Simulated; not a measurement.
# C₂H₄O: single-point calculation

- system: C₂H₄O
- method: RKS PBE-D4/def2-TZVPP

The geometry comes from this level: PBE0-D4/def2-TZVP.

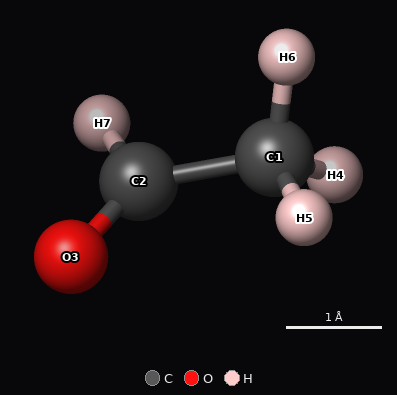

**Figure 1.** The structure (ball-and-stick view, seen at a tilt; atoms are numbered from 1 in the order of the input). Bond lengths as drawn: C–C 1.49 Å, C–H 1.09 to 1.11 Å and C–O 1.20 Å.

**Input**
```yaml
crystal:
  periodic: [false, false, false]
  atoms:
    - {symbol: C, position_ang: [-0.624293, 0.437848, -0.472838]}
    - {symbol: C, position_ang: [0.329452, -0.345534, 0.369425]}
    - {symbol: O, position_ang: [1.308347, -0.902743, -0.044024]}
    - {symbol: H, position_ang: [-1.628437, 0.012870, -0.376338]}
    - {symbol: H, position_ang: [-0.313554, 0.436454, -1.516577]}
    - {symbol: H, position_ang: [-0.683048, 1.464238, -0.096926]}
    - {symbol: H, position_ang: [0.075252, -0.389145, 1.451861]}
basis:
  gaussian: {orbitals: def2-TZVPP}
hamiltonian: {xc: pbe, dispersion: d4}
```

Run on 2 threads of Intel Xeon @ 2.50GHz, 31 GiB of memory available, shared host.

Launched with:
```bash
dft run in.yaml --threads 2 --pin off --events-out ev --progress --plain --max-ram 4352MiB
```

**Log**
```
Functional definition: PBE
  name "PBE"
  cite "Perdew, Burke & Ernzerhof, Phys. Rev. Lett. 77, 3865 (1996) doi:10.1103/PhysRevLett.77.3865"
  parent pbe
  parameter kappa = 0.804
  parameter beta = 0.06672455060314922
  exchange = pbe_x(kappa = kappa, mu = beta*pi^2/3)
  correlation = pbe_c(beta = beta)
747 factors; their error is unknown
mean field evaluation 1: about -4174.1245 eV, gradient 6.4e1 eV
mean field evaluation 2: about -4158.2431 eV, gradient 1.0e2 eV
mean field evaluation 4: about -4182.4601 eV, gradient 8.2e0 eV
mean field evaluation 8: about -4182.5976 eV, gradient 1.8e-1 eV
mean field evaluation 16: about -4182.5795 eV, gradient 6.4e-5 eV
mean field -4182.57953890 eV, -153.7069630003 hartree, gradient 6.4e-5 eV, S^2 0.000000; 0 other end points of the search recorded, 0 dependent functions left out
reference -4182.57957167 eV, -153.7069642047 hartree; 12, 12 occupied and 137, 137 virtual orbitals, 747 factors
Total energy: -4182.65436198 eV, -153.7097126978 hartree
```

**Summary**

| quantity | value |
| --- | --- |
| outcome | converged |
| total energy | −4182.6544 eV |
| mean-field energy | −4182.5796 eV |
| dispersion energy | −0.0748 eV |
| SCF solution under orbital rotations | stable |
| wall time | 1.1 s (CPU time 2.1 s) |
| peak memory | 0.14 GiB |
